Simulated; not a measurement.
Run report: Ti4H, single-point calculation

The run: single-point calculation of Ti4H (slab, 5 atoms in the cell). Method and program: DFT, PBEsol, plane waves, PAW, no spin polarisation.

The structure derives from an entry of the Crystallography Open Database. Figures and captions count atoms from 1; the log counts them from 0 in places.

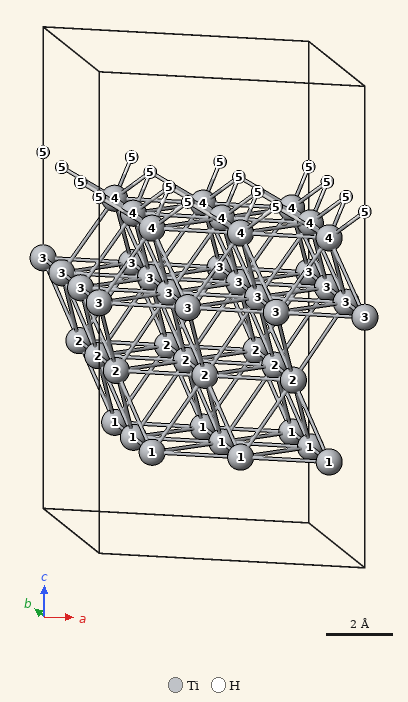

The structure (ball-and-stick view of the 3 × 3 repeat of the cell, with the vacuum cut short, seen slightly off an axis; atoms are numbered from 1 in the order of the input). An atom can appear more than once, as a periodic image.

## Input
```yaml
crystal:
  lattice:
    - [2.8679135959, 0.0, 0.0]
    - [-1.433956798, 2.4836860299, 0.0]
    - [0.0, 0.0, 26.0249249364]
  atoms:
    - { symbol: Ti, position: [0.6666666667, 0.3333333333, 0.3266099719] }
    - { symbol: Ti, position: [0.3333333333, 0.6666666667, 0.4165868556] }
    - { symbol: Ti, position: [-0.0005571659, 0.0005571659, 0.5077647718] }
    - { symbol: Ti, position: [0.6658449519, 0.3341550481, 0.5948811531] }
    - { symbol: H, position: [-0.0006792208, 0.0006792208, 0.6341809286] }
  symmetry: { detect: false }
kpoints:
  mp_grid: { grid: [12, 12, 1] }
hamiltonian:
  xc: pbesol
scf:
  occupations: { method: gaussian, width: 0.1 }
output:
  forces: true
  eigenvalues: true
efield:
  axis: 3
  dipole_correction: true
  ramp_width: 0.04
accuracy: medium
```

Hardware: 2 threads of Intel Xeon (Granite Rapids), 32 GiB of memory available, shared host.

Launch command:
```bash
dft run input.yaml --threads 2 --pin off --max-ram 5120MiB --backend cpu --events-out ev --progress --plain --runs-dir out
```

## Output
```
Engine: dft, x86_64-unknown-linux-gnu
Pseudopotentials: kind: paw
Pseudopotential: Ti, paw, valence charge 12, recommended cutoff 420 eV (normal), Ti.paw
Pseudopotential: H, paw, valence charge 1, recommended cutoff 420 eV (normal), H.paw
Functional definition: PBEsol
  exchange = pbesol_x
  correlation = pbesol_c
Crystal: 5 atoms, lattice volume = 185.375 Å³
Basis set: ecut = 420 eV, 3639 PW (Γ), exchange–correlation on 40×40×360 points (8 copies of the dense FFT grid, shifted against one another)
Bands: 30, of which v1, the nominal top of the filled ones, is band 25 counted from 1 (24 counted from 0)
Symmetry: 1 space group operations
k-points: 74 of 144 (time reversal used)
Non-local potential: Ti, projectors of the file, l = 0: 3, l = 1: 2, l = 2: 3, l = 3: 1
Non-local potential: H, projectors of the file, l = 0: 2, l = 1: 1
PAW form: soft (Blöchl's): semilocal exchange-correlation on the pseudo side does not see the compensation charge
PAW frozen core: Ti, regenerated for the run's functional, and the local potential with it (the file was generated under x = pbe(κ = 0.804, μ = 0.2195149727645171), c = pbe(β = 0.06672455060314922))
PAW one-centre angular grid: Ti, 590 points (default); XC on 64 Gauss nodes
PAW one-centre angular grid: H, 110 points (default); XC on 64 Gauss nodes
Initial density: superposition of atomic densities (neutral atoms: chi_scale 0, normalization atom), corrected by the library's trained network
Initial wavefunctions: pseudopotential atomic-orbital guess
Functional: x = pbesol(κ = 0.804, μ = 0.12345679012345678), c = pbesol(β = 0.046)
SCF iter   1: F=—  HF=-9910.441298 eV  |F-HF|=—  |Δ(HF+E_count)|=         —  Δρ=9.66e-3  dr2=1.44e0  ethr=1.77e-3  p=0.005 e·Å  D=4.83e-3 V/Å  ΔV_dip=-0.13 eV  dr2_dipole=1.22e-1  V_vac-E_F(+/−)=4.22/4.34 eV  ⟨swp⟩=7.5  Hψ=10653  notcnv=0
efield: sawtooth ramp at fractional position 0.9604 (placed from the atoms, in the widest stretch of the axis that holds none; the zero of the levels goes with the place), width 0.0400; the density the first Hamiltonian is built on has a dipole p = 0.005 e·Å; the dipole correction subtracts the counter field D = 4.83e-3 V/Å, which shifts the + side's vacuum level by -0.13 eV against the − side's; the planar-averaged density in the ramp window peaks in size at 2.0e-5 e/Å³
preconditioner: auto → LDOS  [metal: Δε(μ)=0.029 eV  Ē_g=2.691 eV  σ=0.100 eV  W_gap=0.16  n_scr=18 (ndim 8)  ℏωp=11.2 eV  f_vac=0.566  D(μ)=6.75/eV (n_scr^D=38)  β→1.0]
SCF iter   2: F=—  HF=-9910.403164 eV  |F-HF|=—  |Δ(HF+E_count)|=   3.81e-2  Δρ=3.40e-3  dr2=5.32e-2  ethr=1.77e-3  p=-0.007 e·Å  D=-6.88e-3 V/Å  ΔV_dip=0.18 eV  dr2_dipole=5.01e-3  V_vac-E_F(+/−)=4.73/4.55 eV  ⟨swp⟩=2.0  Hψ=3134  notcnv=0  defer=22
SCF iter   3: F=—  HF=-9910.400598 eV  |F-HF|=—  |Δ(HF+E_count)|=   2.57e-3  Δρ=9.15e-4  dr2=6.92e-3  ethr=1.09e-4  p=-0.006 e·Å  D=-6.28e-3 V/Å  ΔV_dip=0.16 eV  dr2_dipole=1.20e-4  V_vac-E_F(+/−)=4.75/4.58 eV  ⟨swp⟩=2.1  Hψ=3215  notcnv=0  defer=22
SCF iter   4: F=—  HF=-9910.400462 eV  |F-HF|=—  |Δ(HF+E_count)|=   1.36e-4  Δρ=2.85e-4  dr2=3.50e-4  ethr=1.41e-5  p=-0.005 e·Å  D=-4.56e-3 V/Å  ΔV_dip=0.12 eV  dr2_dipole=2.98e-6  V_vac-E_F(+/−)=4.73/4.61 eV  ⟨swp⟩=2.0  Hψ=2542  notcnv=0  defer=22
SCF iter   5: F=—  HF=-9910.400452 eV  |F-HF|=—  |Δ(HF+E_count)|=   1.01e-5  Δρ=1.20e-4  dr2=6.02e-5  ethr=7.15e-7  p=-0.004 e·Å  D=-4.38e-3 V/Å  ΔV_dip=0.11 eV  dr2_dipole=1.56e-6  V_vac-E_F(+/−)=4.74/4.62 eV  ⟨swp⟩=2.2  Hψ=3034  notcnv=0  defer=22
SCF iter   6: F=—  HF=-9910.400470 eV  |F-HF|=—  |Δ(HF+E_count)|=   1.76e-5  Δρ=5.15e-5  dr2=9.54e-6  ethr=1.23e-7  p=-0.004 e·Å  D=-4.03e-3 V/Å  ΔV_dip=0.10 eV  dr2_dipole=1.12e-7  V_vac-E_F(+/−)=4.74/4.63 eV  ⟨swp⟩=2.1  Hψ=2828  notcnv=0  defer=22
SCF iter   7: F=—  HF=-9910.400471 eV  |F-HF|=—  |Δ(HF+E_count)|=   1.61e-6  Δρ=2.15e-5  dr2=1.33e-6  ethr=1.95e-8  p=-0.004 e·Å  D=-3.88e-3 V/Å  ΔV_dip=0.10 eV  dr2_dipole=3.60e-8  V_vac-E_F(+/−)=4.74/4.64 eV  ⟨swp⟩=2.0  Hψ=2816  notcnv=0  defer=22
SCF iter   8: F=-9910.400472 eV  HF=-9910.400472 eV  |F-HF|=4.27e-8  |Δ(HF+E_count)|=   4.33e-7  Δρ=4.85e-6  dr2=8.19e-8  ethr=2.04e-10  p=-0.004 e·Å  D=-3.80e-3 V/Å  ΔV_dip=0.10 eV  dr2_dipole=1.80e-9  V_vac-E_F(+/−)=4.74/4.64 eV  ⟨swp⟩=7.8  Hψ=11120  notcnv=0
SCF 1 converged in 8 iterations: F = -9910.400472 eV  dr2 = 8.19e-8
  greatest PAW one-centre occupation: 0.999 electrons in one spin orbital (limit 2), on the Ti atom at site 2 (counted from 0), in its partial waves of l = 0
SCF converged after 8 iterations
Free energy (F): -9910.400472 eV
Harris-Foulkes:  -9910.400472 eV  (|F-HF|=4.27e-8)
Internal energy: -9910.363275 eV  (E = F + TS)
E sigma→0 (E₀):  -9910.381873 eV
Entropy (-TS):   -0.037197 eV (-7.439 meV/atom)
Fermi energy:    2.170378 eV
Dipole field:    D = -0.003736 V/Å  (p = -0.003827 e·Å, saw-weighted, corrected)
Work function:   Φ+ = 4.7363 eV   Φ− = 4.6391 eV
Levels:          The Fermi level and band energies are counted from a zero that moves with the ramp; work functions are not
--- Per-component energies (eV) ---
  E_band       = -1162.150854
  E_kinetic    = 1103.727663
  E_local      = -57797.111968  (includes V_loc(G=0)·N_el)
  E_nonlocal   = 39.785844
  E_hartree    = 28335.713554
  E_xc         = -394.881029
  E_vxc        = -496.530054  (∫ρ·V_xc dr)
  E_paw        = -4090.931366  (= ΣΔE_a)
  E_vpaw       = -683.408733  (= ΣTr[D̂ρ^β])
  E_aug_tail   = -0.000694  (compensation charges beyond the density's cutoff)
  E_efield     = 0.000007  (sawtooth field / dipole correction)
  E_vefield    = -0.073398  (∫n·V_field dr)
  E_ewald      = 22892.777178
  E_core_change = 0.557537  (= ΣΔE_core)
  E_smearing   = -0.037197  (= −TS)
  E_closure    = 0.000000  (closes the sum)
  Σ components = -9910.400472   (vs F -9910.400472, Δ=0.00e0)
--- Forces (eV/Å), atoms counted from 1 ---
  atom   1  Ti     0.00010997    -0.00006336     0.48336472
  atom   2  Ti    -0.00138252     0.00079818    -0.47907246
  atom   3  Ti     0.00009371    -0.00005399    -0.00795139
  atom   4  Ti     0.00394824    -0.00227931     0.00234045
  atom   5  H     -0.00276834     0.00159833     0.00133925
  max |Σ_I F_I| component: 2.06e-5 eV/Å
--- Band table (eV; the first three rows and the last of 74) ---
  k-point 0: bands = ["-54.4125", "-54.3628", "-54.1612", "-54.0897", "-30.9723", "-30.8825", "-30.5486", "-30.4423", "-30.4423", "-30.3624", "-30.3623", "-30.2684", "-30.1885", "-30.1885", "-30.1337", "-30.1333", "-4.6032", "-3.3974", "-2.1301", "-0.9109", "0.8526", "2.0302", "2.4362", "2.5319", "2.8692", "2.9197", "2.9197", "3.0220", "3.0220", "3.1917"]
  k-point 1: bands = ["-54.4057", "-54.3557", "-54.1542", "-54.0845", "-30.9586", "-30.8752", "-30.5573", "-30.4794", "-30.4518", "-30.4042", "-30.3723", "-30.2723", "-30.2200", "-30.1985", "-30.1701", "-30.1411", "-4.4295", "-3.2063", "-1.9567", "-0.7365", "0.8864", "1.9828", "2.2905", "2.3480", "2.8209", "2.8567", "2.8923", "3.0588", "3.1341", "3.1491"]
  k-point 2: bands = ["-54.3871", "-54.3361", "-54.1349", "-54.0704", "-30.9213", "-30.8563", "-30.6188", "-30.5673", "-30.4890", "-30.4776", "-30.3993", "-30.3417", "-30.2654", "-30.2525", "-30.2253", "-30.1617", "-3.9486", "-2.6674", "-1.4904", "-0.2857", "0.9333", "1.6689", "1.9685", "2.1591", "2.4876", "2.5538", "2.8280", "3.0569", "3.3177", "3.4028"]
  k-point 73: bands = ["-54.3103", "-54.2548", "-54.0508", "-54.0168", "-31.0487", "-31.0024", "-30.8699", "-30.8602", "-30.6600", "-30.5963", "-30.5820", "-30.5086", "-30.4348", "-30.3315", "-30.3198", "-30.2479", "-2.2157", "-0.3077", "-0.2357", "0.1634", "0.5030", "0.6832", "0.9270", "1.8981", "2.6254", "2.8932", "3.1001", "3.1603", "3.6550", "3.7555"]
```

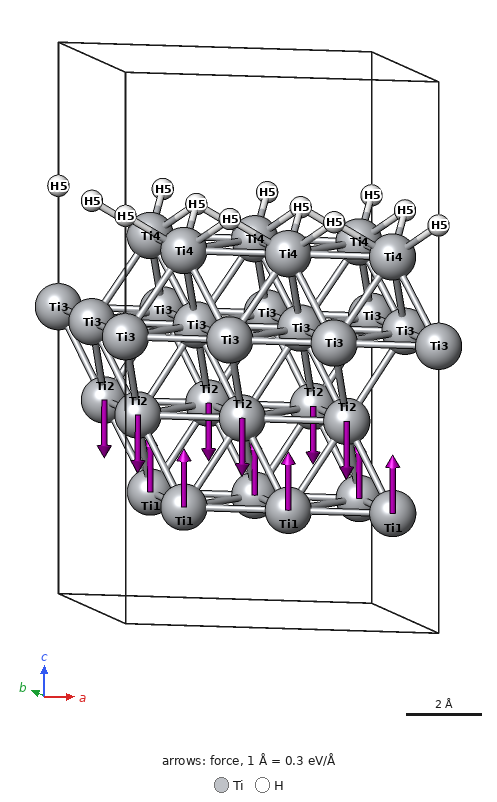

Forces on the atoms as pink arrows (ball-and-stick view of the 3 × 2 repeat of the cell, with the vacuum cut short, seen slightly off an axis; atoms are numbered from 1 in the order of the input); the smallest are left out. The largest act on Ti1, Ti2 (0.48 eV/Å). The geometry is not a stationary point of this energy.

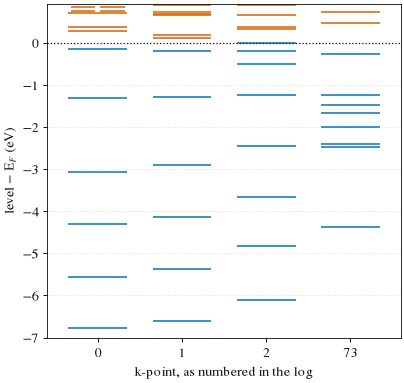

Kohn–Sham levels near the Fermi level (dotted) at the few k-points that the log prints; levels within 0.02 eV of each other stand side by side. The system is metallic on the full mesh.

## Summary

| quantity | value |
| --- | --- |
| outcome | converged |
| electrons treated | 49 |
| free energy | −9910.4005 eV |
| Fermi energy | 2.170 eV |
| gap on the k-point mesh | none (metallic) |
| largest force (length of the vector) | 0.483 eV/Å |
| wall time | 9.2 s (CPU time 18 s) |
| peak memory | 0.63 GiB |

## Remarks

Settings chosen away from the usual ones: accuracy set to medium; crystal.symmetry set to {"detect": false}; basis.ecutwfc removed.
